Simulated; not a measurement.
# Ag₃SI: crystal structure

Ag₃SI in the orthorhombic space group Amm2, with a = 4.575 Å, b = 6.877 Å and c = 7.069 Å. This is the relaxed structure, by PBEsol.

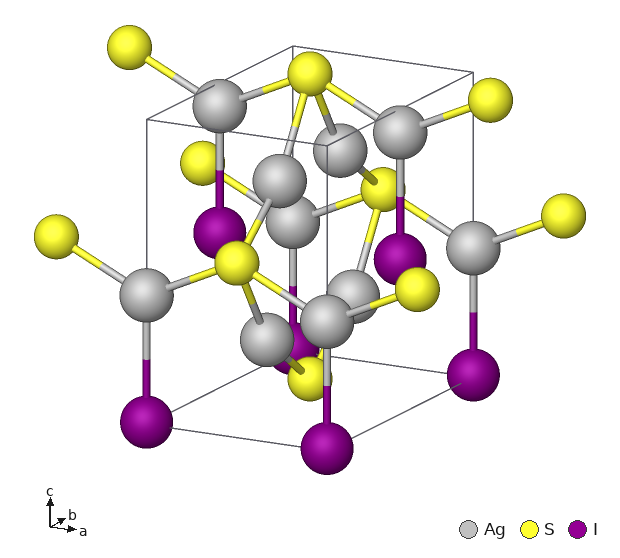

Thin lines mark the conventional cell. Atoms beyond the cell are drawn where they complete the neighbours of those inside.

Of the 6 Ag atoms in the cell, 4 have two S neighbours, 2.46–2.56 Å away. The other 2 have two S and one I neighbours, two at 2.52 Å and one at 2.94 Å, in a flat triangle. Each S is bound to six Ag. Each I is bound to one Ag. Taken together, the bonds run through the whole crystal in three dimensions.

The conventional cell holds 2 formula units in 222.4 Å³, which makes a density of 7.20 g/cm³.

Cost of the run (cell relaxation, PBEsol, Ag3SI, 5 atoms, k-mesh 8×8×8, cutoff 420 eV): 1.9 min of wall time on 4 threads of Arm Neoverse V2, shared host.
